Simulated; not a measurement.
**C: what a guessed cell relaxes into**

Where does this trial cell of C go when cell and atoms are let free, and does the end survive a random kick?

Computed with an electronic-structure code (DFT PBE, scalar-relativistic, plane waves, PAW, unless a step's input says otherwise).

1 further run of the same task is left out (it didn't finish).

## Step 1: The system as given

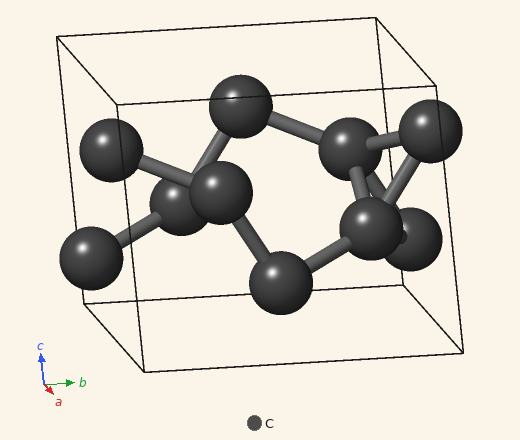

Start, viewed slightly off an axis; carbon dark grey. The cell drawn here is the conventional one.

Structure file:

```xyz
4
Lattice="1.7595 -2.1378 0.0000 1.7595 2.1378 0.0000 -1.6031 0.0000 3.1956" Properties=species:S:1:pos:R:3 pbc="T T T"
C     1.5440    0.0132    2.4826
C     0.3474   -0.7867    1.9747
C     1.5686   -0.7867    1.2210
C     0.3720    0.0132    0.7130
```

Recipe of the guess: 4-connected net of one element (C2, No. 5). The dimensions are guesses.

## Step 2: The guess as it stands, on a coarse mesh

The input, input.yaml:

```yaml
crystal:
  lattice:
    - [1.75954698, -2.13783471, 0.0]
    - [1.75954698, 2.13783471, 0.0]
    - [-1.60308843, 0.0, 3.19561922]
  atoms:
    - { symbol: C, position: [0.78957012, 0.79575133, 0.77688675] }
    - { symbol: C, position: [0.56421068, 0.19621477, 0.61792659] }
    - { symbol: C, position: [0.80378523, 0.43578932, 0.38207341] }
    - { symbol: C, position: [0.20424867, 0.21042988, 0.22311325] }
basis:
  ecutwfc: 420
kpoints:
  mp_grid: { grid: [6, 6, 6] }
hamiltonian:
  xc: pbe
scf:
  occupations: { method: gaussian, width: 0.1 }
  lower_state_search: "off"
output:
  forces: true
  stress: true
  eigenvalues: true
```

On the command line:

```console
$ dft run input.yaml --threads 1 --pin off --max-ram 2560MiB --backend cpu --events-out ev --progress --plain --runs-dir out
```

The log of the run, shortened:

```text
[...]
SCF converged after 6 iterations
Free energy (F): -997.021211 eV
[...]
E sigma→0 (E₀):  -997.021211 eV
Entropy (-TS):   -0.000000 eV (-0.000 meV/atom)
Fermi energy:    13.332564 eV
[...]
--- Forces (eV/Å), atoms counted from 1 ---
  atom   1  C      2.88657633     0.40786166     1.01263829
  atom   2  C     -0.72263046    -0.40787601     0.03720116
  atom   3  C      0.72263046    -0.40787601    -0.03720116
  atom   4  C     -2.88657633     0.40786166    -1.01263829
[...]
--- Stress (GPa, compression-positive) ---
       54.743159       0.000000     -16.336440
        0.000000      15.095172       0.000000
      -16.336441       0.000000       9.180774
  P = ⅓ Tr σ = 26.3397 GPa (263.397 kbar)
--- Band table (eV; the first three rows and the last of 68) ---
  k-point 0: bands = ["-10.1790", "0.0323", "1.2664", "5.9885", "6.1216", "7.0630", "8.4682", "10.5683", "14.8759", "15.8588", "19.1041", "20.4235"]
[...]
```

It took 1.2 s on 1 thread of Intel Xeon 6975P-C (Granite Rapids), shared host; peak memory 0.33 GiB.

Read-out: pressure 26.3 GPa, largest force 3.09 eV/Å, gap on this mesh 0.59 eV. A cheap, loose relaxation comes first.

## Step 3: Rough relaxation on the coarse mesh

Changes to input.yaml since step 2:

```diff
@@ -23 +23,6 @@
   eigenvalues: true
+relax:
+  adjacent_minimum: "off"
+  f_tol: 0.04
+  max_steps: 70
+  cell: { stress_tol: 0.4 }
```

On the command line:

```console
$ dft run input.yaml --threads 1 --pin off --max-ram 2560MiB --backend cpu --events-out ev --progress --plain --runs-dir out
```

The log of the run:

```text
Warning: RAYON_NUM_THREADS=1 ignored (pool sized by the plan → 1); use --threads N
Engine: dft, x86_64-unknown-linux-gnu
Pseudopotentials: kind: paw
Pseudopotential: C, paw, valence charge 4, recommended cutoff 420 eV (normal), C.paw
Functional definition: PBE
  parameter kappa = 0.804
  parameter beta = 0.06672455060314922
  exchange = pbe_x(kappa = kappa, mu = beta*pi^2/3)
  correlation = pbe_c(beta = beta)
Crystal: 4 atoms, lattice volume = 24.041 Å³
Basis set: ecut = 420 eV, 477 PW (Γ), exchange–correlation on 40×40×48 points (8 copies of the dense FFT grid, shifted against one another)
Bands: 12, of which v1, the nominal top of the filled ones, is band 8 counted from 1 (7 counted from 0)
Symmetry: 2 space group operations
Space group: C2 (ITA 5), of the structure as read, at distance tolerance 2.9e-5 Å
k-points: 68 of 216 (time reversal used)
Non-local potential: C, projectors of the file, l = 0: 2, l = 1: 2, l = 2: 1
PAW form: soft (Blöchl's): semilocal exchange-correlation on the pseudo side does not see the compensation charge
PAW one-centre angular grid: C, 110 points (default); XC on 64 Gauss nodes
Initial density: superposition of atomic densities (neutral atoms: chi_scale 0, normalization atom), corrected by the library's trained network
Initial wavefunctions: pseudopotential atomic-orbital guess
Functional: x = pbe(κ = 0.804, μ = 0.2195149727645171), c = pbe(β = 0.06672455060314922)
SCF iter   1: F=—  HF=-997.051192 eV  |F-HF|=—  |Δ(HF+E_count)|=         —  Δρ=2.44e-2  dr2=9.92e-2  ethr=1.77e-3  ⟨swp⟩=6.0  Hψ=4644  notcnv=0
preconditioner: auto → none  [insulator: Δε(μ)=0.788 eV  Ē_g=15.627 eV  σ=0.100 eV  W_gap=1.00  n_scr=10 (ndim 8)  ℏωp=30.3 eV  f_vac=0.000  D(μ)=0.00/eV (n_scr^D=0)  ε∞_Penn≈4.8]
SCF iter   2: F=—  HF=-997.022860 eV  |F-HF|=—  |Δ(HF+E_count)|=   2.83e-2  Δρ=9.50e-3  dr2=9.85e-3  ethr=6.20e-4  ⟨swp⟩=2.0  Hψ=1624  notcnv=0
SCF iter   3: F=—  HF=-997.021158 eV  |F-HF|=—  |Δ(HF+E_count)|=   1.70e-3  Δρ=1.85e-3  dr2=2.63e-4  ethr=6.15e-5  ⟨swp⟩=2.5  Hψ=1362  notcnv=0
SCF iter   4: F=—  HF=-997.021211 eV  |F-HF|=—  |Δ(HF+E_count)|=   5.37e-5  Δρ=3.08e-4  dr2=9.60e-6  ethr=1.65e-6  ⟨swp⟩=2.2  Hψ=1307  notcnv=0
SCF iter   5: F=—  HF=-997.021211 eV  |F-HF|=—  |Δ(HF+E_count)|=   6.85e-8  Δρ=4.60e-5  dr2=1.84e-7  ethr=6.00e-8  ⟨swp⟩=2.8  Hψ=1381  notcnv=0
SCF iter   6: F=-997.021211 eV  HF=-997.021211 eV  |F-HF|=2.61e-9  |Δ(HF+E_count)|=   1.21e-7  Δρ=6.14e-6  dr2=3.67e-9  ethr=6.25e-10  ⟨swp⟩=5.4  Hψ=3819  notcnv=0
SCF 1 converged in 6 iterations: F = -997.021211 eV  dr2 = 3.67e-9
relax step   1: F+E_penalty+E_count = -997.02121130 eV  Δ(F+E_penalty+E_count) = +0.000e0 eV  max|allowed force component| = 2.887e0 eV/Å  Δτ_max = 0.0000 Å  P = +26.340 GPa  Ω = 24.041 Å³  (6 SCF iters, dr2 threshold 1.00e-7 eV, accepted)
Crystal: 4 atoms, lattice volume = 25.175 Å³
Basis set: ecut = 420 eV, 501 PW (Γ), exchange–correlation on 40×40×48 points (8 copies of the dense FFT grid, shifted against one another)
Initial density: handed on by an earlier stage of this run
Initial wavefunctions: those handed on with the density
iter 1 solved again at ethr=1.79e-4 eV; its pass at ethr=3.10e-3 eV (dr2=2.87e-2 eV) is discarded
SCF iter   1: F=—  HF=-997.514561 eV  |F-HF|=—  |Δ(HF+E_count)|=         —  Δρ=1.33e-2  dr2=2.91e-2  ethr=1.79e-4  ⟨swp⟩=1.1  Hψ=7069  notcnv=0
preconditioner: auto → none  [insulator: Δε(μ)=1.059 eV  Ē_g=15.364 eV  σ=0.100 eV  W_gap=1.00  n_scr=10 (ndim 8)  ℏωp=29.6 eV  f_vac=0.000  D(μ)=0.00/eV (n_scr^D=0)  ε∞_Penn≈4.7]
SCF iter   2: F=—  HF=-997.508163 eV  |F-HF|=—  |Δ(HF+E_count)|=   6.40e-3  Δρ=5.89e-3  dr2=4.06e-3  ethr=1.79e-4  ⟨swp⟩=2.5  Hψ=1271  notcnv=0
SCF iter   3: F=—  HF=-997.508205 eV  |F-HF|=—  |Δ(HF+E_count)|=   4.22e-5  Δρ=2.33e-3  dr2=9.96e-4  ethr=2.54e-5  ⟨swp⟩=2.2  Hψ=1259  notcnv=0
SCF iter   4: F=—  HF=-997.508069 eV  |F-HF|=—  |Δ(HF+E_count)|=   1.37e-4  Δρ=6.21e-4  dr2=3.12e-5  ethr=6.22e-6  ⟨swp⟩=2.1  Hψ=1214  notcnv=0
SCF iter   5: F=—  HF=-997.508085 eV  |F-HF|=—  |Δ(HF+E_count)|=   1.63e-5  Δρ=9.78e-5  dr2=8.15e-7  ethr=1.95e-7  ⟨swp⟩=2.6  Hψ=1339  notcnv=0
SCF iter   6: F=-997.508085 eV  HF=-997.508085 eV  |F-HF|=1.59e-8  |Δ(HF+E_count)|=   5.00e-7  Δρ=1.90e-5  dr2=4.15e-8  ethr=2.50e-9  ⟨swp⟩=5.9  Hψ=4091  notcnv=0
SCF 2 converged in 6 iterations: F = -997.508085 eV  dr2 = 4.15e-8
relax step   2: F+E_penalty+E_count = -997.50808536 eV  Δ(F+E_penalty+E_count) = -4.869e-1 eV  max|allowed force component| = 1.942e0 eV/Å  Δτ_max = 0.0447 Å  P = +12.628 GPa  Ω = 25.175 Å³  energy of the carried Pulay correction = -5.818e-3 eV  (6 SCF iters, dr2 threshold 4.00e-7 eV, accepted)
Crystal: 4 atoms, lattice volume = 26.180 Å³
Basis set: ecut = 420 eV, 515 PW (Γ), exchange–correlation on 40×40×48 points (8 copies of the dense FFT grid, shifted against one another)
iter 1 solved again at ethr=2.46e-4 eV; its pass at ethr=3.10e-3 eV (dr2=3.94e-2 eV) is discarded
SCF iter   1: F=—  HF=-997.801919 eV  |F-HF|=—  |Δ(HF+E_count)|=         —  Δρ=1.57e-2  dr2=3.97e-2  ethr=2.46e-4  ⟨swp⟩=1.0  Hψ=7258  notcnv=0
preconditioner: auto → none  [insulator: Δε(μ)=1.554 eV  Ē_g=15.148 eV  σ=0.100 eV  W_gap=1.00  n_scr=10 (ndim 8)  ℏωp=29.0 eV  f_vac=0.000  D(μ)=0.00/eV (n_scr^D=0)  ε∞_Penn≈4.7]
SCF iter   2: F=—  HF=-997.792286 eV  |F-HF|=—  |Δ(HF+E_count)|=   9.63e-3  Δρ=6.79e-3  dr2=5.31e-3  ethr=2.46e-4  ⟨swp⟩=2.3  Hψ=1461  notcnv=0
SCF iter   3: F=—  HF=-997.792325 eV  |F-HF|=—  |Δ(HF+E_count)|=   3.91e-5  Δρ=2.72e-3  dr2=1.37e-3  ethr=3.32e-5  ⟨swp⟩=2.1  Hψ=1242  notcnv=0
SCF iter   4: F=—  HF=-997.792137 eV  |F-HF|=—  |Δ(HF+E_count)|=   1.88e-4  Δρ=7.72e-4  dr2=5.17e-5  ethr=8.57e-6  ⟨swp⟩=2.0  Hψ=1208  notcnv=0
SCF iter   5: F=—  HF=-997.792173 eV  |F-HF|=—  |Δ(HF+E_count)|=   3.60e-5  Δρ=1.09e-4  dr2=1.08e-6  ethr=3.23e-7  ⟨swp⟩=2.7  Hψ=1351  notcnv=0
SCF iter   6: F=-997.792174 eV  HF=-997.792174 eV  |F-HF|=1.23e-8  |Δ(HF+E_count)|=   6.08e-7  Δρ=2.23e-5  dr2=5.87e-8  ethr=2.50e-9  ⟨swp⟩=6.0  Hψ=4092  notcnv=0
SCF 3 converged in 6 iterations: F = -997.792174 eV  dr2 = 5.87e-8
relax step   3: F+E_penalty+E_count = -997.79217386 eV  Δ(F+E_penalty+E_count) = -2.841e-1 eV  max|allowed force component| = 5.067e-1 eV/Å  Δτ_max = 0.0589 Å  P = +4.109 GPa  Ω = 26.180 Å³  energy of the carried Pulay correction = -1.076e-2 eV  (6 SCF iters, dr2 threshold 4.00e-7 eV, accepted)
[... from here on, the SCF cycles and remarks between the steps are left out ...]
relax step   4: F+E_penalty+E_count = -997.71529481 eV  Δ(F+E_penalty+E_count) = +7.688e-2 eV  max|allowed force component| = 1.729e0 eV/Å  Δτ_max = 0.0899 Å  P = +3.713 GPa  Ω = 27.071 Å³  energy of the carried Pulay correction = -1.498e-2 eV  (6 SCF iters, dr2 threshold 4.00e-7 eV, rejected (line search))
relax step   5: F+E_penalty+E_count = -997.86234881 eV  Δ(F+E_penalty+E_count) = -7.017e-2 eV  max|allowed force component| = 1.542e-1 eV/Å  Δτ_max = 0.0328 Å  P = +1.232 GPa  Ω = 26.802 Å³  energy of the carried Pulay correction = -1.372e-2 eV  (7 SCF iters, accepted)
relax step   6: F+E_penalty+E_count = -997.87477809 eV  Δ(F+E_penalty+E_count) = -1.243e-2 eV  max|allowed force component| = 8.365e-2 eV/Å  Δτ_max = 0.0167 Å  P = +1.100 GPa  Ω = 27.126 Å³  energy of the carried Pulay correction = -1.523e-2 eV  (6 SCF iters, dr2 threshold 4.00e-7 eV, accepted)
relax step   7: F+E_penalty+E_count = -997.87334431 eV  Δ(F+E_penalty+E_count) = +1.434e-3 eV  max|allowed force component| = 9.456e-2 eV/Å  Δτ_max = 0.0171 Å  P = +0.148 GPa  Ω = 27.383 Å³  energy of the carried Pulay correction = -1.642e-2 eV  (6 SCF iters, dr2 threshold 4.00e-7 eV, rejected (line search))
relax step   8: F+E_penalty+E_count = -997.87554071 eV  Δ(F+E_penalty+E_count) = -7.626e-4 eV  max|allowed force component| = 4.960e-2 eV/Å  Δτ_max = 0.0044 Å  P = +0.094 GPa  Ω = 27.256 Å³  energy of the carried Pulay correction = -1.583e-2 eV  (6 SCF iters, accepted)
relax step   9: F+E_penalty+E_count = -997.87561692 eV  Δ(F+E_penalty+E_count) = -7.621e-5 eV  max|allowed force component| = 7.071e-3 eV/Å  Δτ_max = 0.0044 Å  P = +0.022 GPa  Ω = 27.349 Å³  energy of the carried Pulay correction = -1.627e-2 eV  (6 SCF iters, dr2 threshold 4.00e-7 eV, accepted)
relax step  10: F+E_penalty+E_count = -997.92830080 eV  Δ(F+E_penalty+E_count) = -5.268e-2 eV  max|allowed force component| = 8.929e-3 eV/Å  Δτ_max = 0.0000 Å  P = +2.008 GPa  Ω = 27.349 Å³  stress off target by 4.25e0 GPa  SCF on the basis re-selected at this cell (its energy is not comparable with the rows above)  (6 SCF iters)
relax step  11: F+E_penalty+E_count = -997.93238953 eV  Δ(F+E_penalty+E_count) = -4.089e-3 eV  max|allowed force component| = 1.709e-2 eV/Å  Δτ_max = 0.0091 Å  P = +0.644 GPa  Ω = 27.693 Å³  energy of the carried Pulay correction = -1.742e-3 eV  (6 SCF iters, dr2 threshold 4.00e-7 eV, accepted)
relax step  12: F+E_penalty+E_count = -997.93245772 eV  Δ(F+E_penalty+E_count) = -6.819e-5 eV  max|allowed force component| = 3.981e-2 eV/Å  Δτ_max = 0.0068 Å  P = +0.557 GPa  Ω = 27.866 Å³  energy of the carried Pulay correction = -2.670e-3 eV  (6 SCF iters, dr2 threshold 4.00e-7 eV, accepted)
relax step  13: F+E_penalty+E_count = -997.93225027 eV  Δ(F+E_penalty+E_count) = +2.074e-4 eV  max|allowed force component| = 1.124e-2 eV/Å  Δτ_max = 0.0007 Å  P = -0.060 GPa  Ω = 27.934 Å³  energy of the carried Pulay correction = -3.041e-3 eV  (6 SCF iters, dr2 threshold 4.00e-7 eV, accepted)
iter 1 solved again at ethr=1.09e-7 eV; its pass at ethr=3.10e-3 eV (dr2=1.74e-5 eV) is discarded
SCF iter   1: F=—  HF=-997.935574 eV  |F-HF|=—  |Δ(HF+E_count)|=         —  Δρ=1.94e-4  dr2=1.43e-6  ethr=1.09e-7  ⟨swp⟩=4.4  Hψ=6937  notcnv=0
preconditioner: auto → none  [insulator: Δε(μ)=0.743 eV  Ē_g=14.670 eV  σ=0.100 eV  W_gap=1.00  n_scr=10 (ndim 8)  ℏωp=28.1 eV  f_vac=0.000  D(μ)=0.00/eV (n_scr^D=0)  ε∞_Penn≈4.7]
SCF iter   2: F=—  HF=-997.935582 eV  |F-HF|=—  |Δ(HF+E_count)|=   8.41e-6  Δρ=9.72e-5  dr2=3.21e-7  ethr=8.92e-9  ⟨swp⟩=2.1  Hψ=1333  notcnv=0
iter 3 did not close the SCF: its close was put off for the readings that it lacked (scf_convergence_deferred on its scf_iter line)
SCF iter   3: F=-997.935583 eV  HF=-997.935583 eV  |F-HF|=5.04e-9  |Δ(HF+E_count)|=   1.37e-6  Δρ=5.71e-6  dr2=1.54e-9  ethr=2.01e-9  ⟨swp⟩=2.0  Hψ=1343  notcnv=0
iter 4 did not close the SCF: its close was put off for the readings that it lacked (scf_convergence_deferred on its scf_iter line)
SCF iter   4: F=-997.935583 eV  HF=-997.935583 eV  |F-HF|=4.71e-11  |Δ(HF+E_count)|=   5.18e-9  Δρ=8.00e-7  dr2=1.23e-10  ethr=9.62e-12  ⟨swp⟩=2.0  Hψ=1344  notcnv=0
iter 5 did not close the SCF: its close was put off for the readings that it lacked (scf_convergence_deferred on its scf_iter line)
SCF iter   5: F=-997.935583 eV  HF=-997.935583 eV  |F-HF|=2.16e-12  |Δ(HF+E_count)|=  7.96e-13  Δρ=1.26e-7  dr2=1.09e-12  ethr=1.00e-12  ⟨swp⟩=2.6  Hψ=1382  notcnv=0
SCF iter   6: F=-997.935583 eV  HF=-997.935583 eV  |F-HF|=1.14e-13  |Δ(HF+E_count)|=  2.61e-12  Δρ=1.92e-8  dr2=5.35e-14  ethr=1.00e-12  ⟨swp⟩=1.5  Hψ=2020  notcnv=0
SCF 14 converged in 6 iterations: F = -997.935583 eV  dr2 = 5.35e-14
relax step  14: F+E_penalty+E_count = -997.93558343 eV  Δ(F+E_penalty+E_count) = -3.333e-3 eV  max|allowed force component| = 1.176e-2 eV/Å  Δτ_max = 0.0000 Å  P = -0.023 GPa  Ω = 27.934 Å³  stress off target by 2.26e-1 GPa  SCF on the basis re-selected at this cell (its energy is not comparable with the rows above)  (6 SCF iters)
basis re-selected at this cell: Δ(F+E_penalty+E_count) = -3.333e-3 eV, ΔP = +0.037 GPa vs the last step (what re-selecting the basis moved, of the pressure what is left beyond the Pulay correction that the steps carried, after the strain that the cell walked since its last selection, with what the two solves' SCF thresholds leave and, on support functions, any second-order correction that the steps lacked; it is no measure of the basis error at this ecutwfc). This SCF's stress stands 2.26e-1 GPa from its target on what of the cell is left free (relax.cell.stress_tol is 4.00e-1 GPa) and its largest allowed force component is 1.18e-2 eV/Å (relax.f_tol is 4.00e-2 eV/Å): within both
SCF converged after 6 iterations
Free energy (F): -997.935583 eV
Harris-Foulkes:  -997.935583 eV  (|F-HF|=1.14e-13)
Internal energy: -997.935583 eV  (E = F + TS)
E sigma→0 (E₀):  -997.935583 eV
Fermi energy:    10.352933 eV
--- Per-component energies (eV) ---
  E_band       = 19.245167
  E_kinetic    = 361.271301
  E_local      = -388.171104  (includes V_loc(G=0)·N_el)
  E_nonlocal   = 107.098812
  E_hartree    = 101.113831
  E_xc         = -191.491139
  E_vxc        = -237.356548  (∫ρ·V_xc dr)
  E_paw        = -396.241629  (= ΣΔE_a)
  E_vpaw       = -25.824983  (= ΣTr[D̂ρ^β])
  E_aug_tail   = 0.000028  (compensation charges beyond the density's cutoff)
  E_ewald      = -591.515684
  E_smearing   = -0.000000  (= −TS)
  E_closure    = -0.000000  (closes the sum)
  Σ components = -997.935583   (vs F -997.935583, Δ=0.00e0)
--- Forces (eV/Å), atoms counted from 1 ---
  atom   1  C      0.00097064    -0.00063913     0.00720034
  atom   2  C     -0.01176145     0.00063914    -0.00065803
  atom   3  C      0.01176145     0.00063914     0.00065803
  atom   4  C     -0.00097064    -0.00063913    -0.00720034
  max |Σ_I F_I| component: 3.40e-8 eV/Å
--- Stress (GPa, compression-positive) ---
        0.164998       0.000000      -0.146463
        0.000000      -0.109620      -0.000000
       -0.146463      -0.000000      -0.123824
  P = ⅓ Tr σ = -0.0228 GPa (-0.228 kbar)
--- Band table (eV; the first three rows and the last of 68) ---
  k-point 0: bands = ["-10.9965", "-1.8038", "-0.6612", "2.9147", "3.2341", "4.9302", "6.3850", "7.5118", "10.7152", "13.1837", "16.9815", "17.9245"]
  k-point 1: bands = ["-10.7781", "-3.4482", "0.5935", "2.5907", "3.4533", "5.1453", "6.1298", "7.7826", "11.5222", "13.6413", "17.6679", "17.7508"]
  k-point 2: bands = ["-10.2247", "-5.2664", "1.2902", "2.1636", "3.6139", "5.6676", "6.1048", "8.4382", "13.2178", "14.6195", "17.1710", "18.6034"]
  k-point 67: bands = ["-7.3619", "-5.1044", "-2.2707", "0.3952", "1.2517", "2.6614", "7.9610", "8.9643", "13.6222", "14.6550", "18.0771", "19.8437"]
--- Relaxed structure (12 steps of the walk, 10 accepted, 2 SCFs on fresh bases) ---
  F+E_penalty+E_count = -997.93558343 eV   max|allowed force component| = 1.176e-2 eV/Å   (the final SCF, on the basis selected at the relaxed cell)
  cell:  # Å, volume = 27.9343 Å³
    - [2.0211505180647733, -2.1627109252402223, -0.09452808975031277]
    - [2.0211505180647733, 2.1627109252402223, -0.09452808975031277]
    - [-2.0131083918169255, 0.0, 3.2894394336762907]
  atoms:
    - { symbol: C, position: [0.8218090928514736, 0.842327142235854, 0.7725607006305522] }
    - { symbol: C, position: [0.5813306276066127, 0.1989978782222323, 0.597345195451641] }
    - { symbol: C, position: [0.8010021217777676, 0.4186693723933872, 0.40265480454835934] }
    - { symbol: C, position: [0.15767285776414583, 0.1781909071485263, 0.22743929936944818] }
```

It took 20 s on 1 thread of Intel Xeon 6975P-C (Granite Rapids), shared host; peak memory 0.36 GiB.

Relaxation path:

| step | energy from step 1 (eV/cell) | largest force component (eV/Å) | pressure (GPa) | volume (Å³) |
| --- | --- | --- | --- | --- |
| 1 | 0.0000 | 2.8866 | 26.34 | 24.04 |
| 2 | -0.4869 | 1.9421 | 12.63 | 25.17 |
| 3 | -0.7710 | 0.5067 | 4.11 | 26.18 |
| 4 | -0.6941 | 1.7288 | 3.71 | 27.07 |
| 5 | -0.8411 | 0.1542 | 1.23 | 26.80 |
| 6 | -0.8536 | 0.0836 | 1.10 | 27.13 |
| 7 | -0.8521 | 0.0946 | 0.15 | 27.38 |
| 8 | -0.8543 | 0.0496 | 0.09 | 27.26 |
| 9 | -0.8544 | 0.0071 | 0.02 | 27.35 |
| 10 | -0.9071 | 0.0089 | 2.01 | 27.35 |
| 11 | -0.9112 | 0.0171 | 0.64 | 27.69 |
| 12 | -0.9112 | 0.0398 | 0.56 | 27.87 |
| 13 | -0.9110 | 0.0112 | -0.06 | 27.93 |
| 14 | -0.9144 | 0.0118 | -0.02 | 27.93 |

Step 1 is the start. Steps 10, 14 each repeat the geometry before them on a plane-wave basis chosen anew, so the energy can jump there without any move. Steps 4, 7 were tried and not accepted.

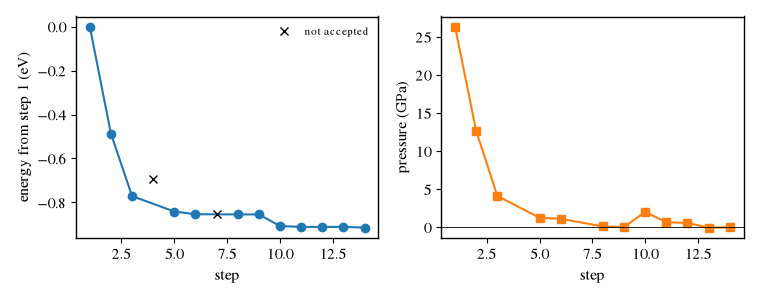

Energy and pressure along the relaxation.

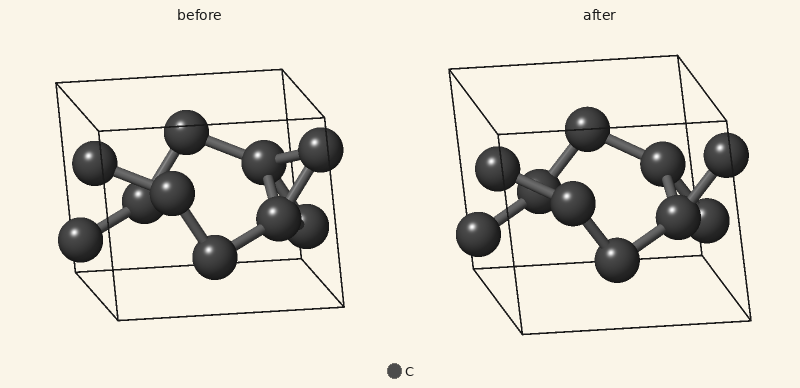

Before and after, at one scale.

Lengths and angles in the start's conventional setting:

|  | before | after | change |
| --- | --- | --- | --- |
| a (Å) | 3.519 | 4.047 | +15.0 % |
| b (Å) | 4.276 | 4.325 | +1.2 % |
| c (Å) | 3.575 | 3.857 | +7.9 % |
| β (°) | 116.64 | 124.14 | +6.4 % |
| volume (Å³/atom) | 6.01 | 6.98 | +16.2 % |
| shortest distance (Å) | 1.435 | 1.450 | +1.1 % |
| space group (0.01 Å) | C2 | C2 | same |

Forces and stress were held to the start's 2 operations: a distortion of lower symmetry was not tested.

(Part 1 of 4 ends here.)
